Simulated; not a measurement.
# Relaxation around N on the O site in KSbO₃

N on the O site in KSbO₃, a crystal with space group R3̄: charge state −1, in a supercell of 40 atoms. The atoms were relaxed with PBEsol.

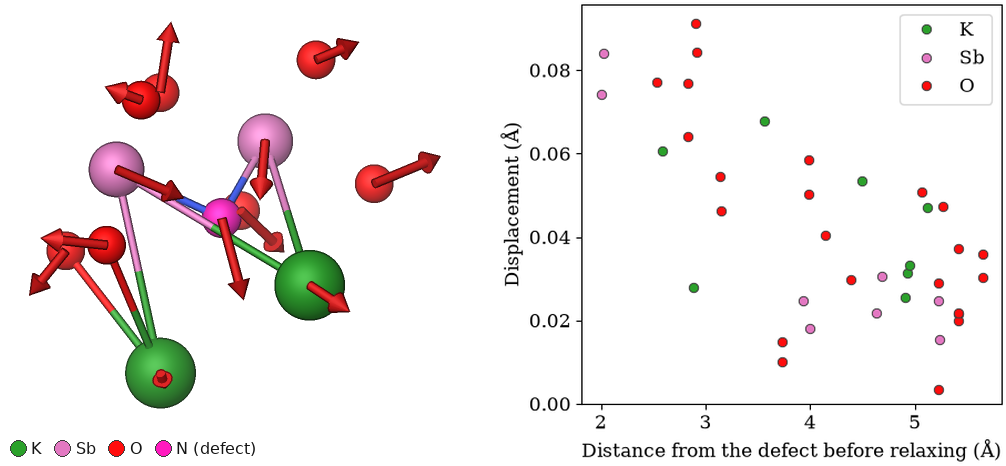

Left: the surroundings of the defect before relaxing, with arrows 16 times as long as the displacements. Right: how far each other atom moves.

The nearest neighbours of the N atom are two Sb. Their distance from it shrinks from 2.01 to 2.00 Å on average. N itself leaves the site's centre by 0.11 Å. The largest displacement of another atom is 0.09 Å; beyond 3.4 Å, half the shortest distance between a defect and its periodic image, no atom moves by more than 0.07 Å.

The run (relaxation of atoms, PBEsol, K8Sb8NO23, 40 atoms, charge -1, k-mesh 1×1×1, cutoff 420 eV) took 66 s on 2 threads of Arm Neoverse V1, shared host.
